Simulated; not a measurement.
# Bi on the Si site in SiO₂: how the atoms around it move

Bi on the Si site in SiO₂, a crystal with space group P3₁21: neutral, in a supercell of 72 atoms whose total spin moment was set to 1 μB. The atoms were relaxed with r²SCAN.

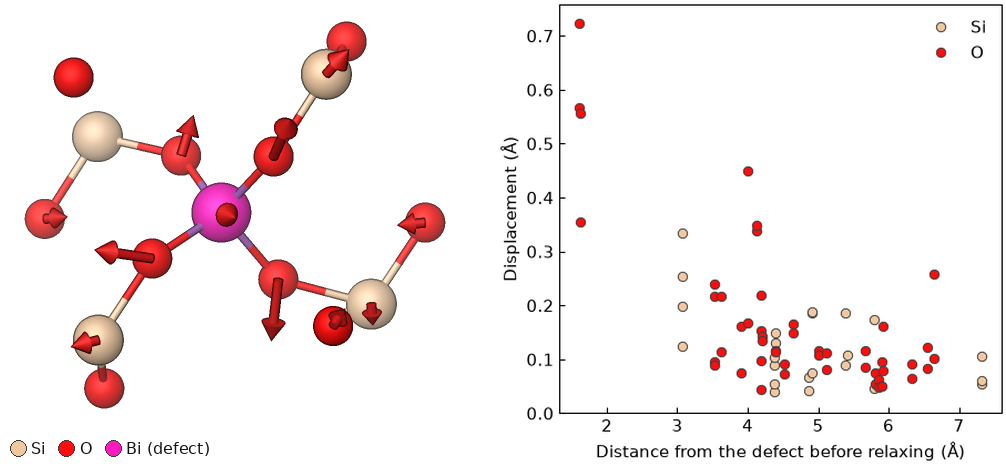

Left: the surroundings of the defect before relaxing, with arrows 2 times as long as the displacements. Right: how far each other atom moves.

The nearest neighbours of the Bi atom are four O. Their distance from it grows from 1.61 to 2.07 Å on average. They don't all do so alike: afterwards they lie between 2.05 and 2.11 Å away. Bi itself leaves the site's centre by 0.29 Å. The largest displacement of another atom is 0.72 Å; beyond 4.9 Å, half the shortest distance between a defect and its periodic image, no atom moves by more than 0.26 Å.

Measured cost: 6.6 min on 4 threads of Arm Neoverse V2, shared host (relaxation of atoms, r2SCAN, spin-polarised, Si23BiO48, 72 atoms, k-mesh 1×1×1, cutoff 500 eV).
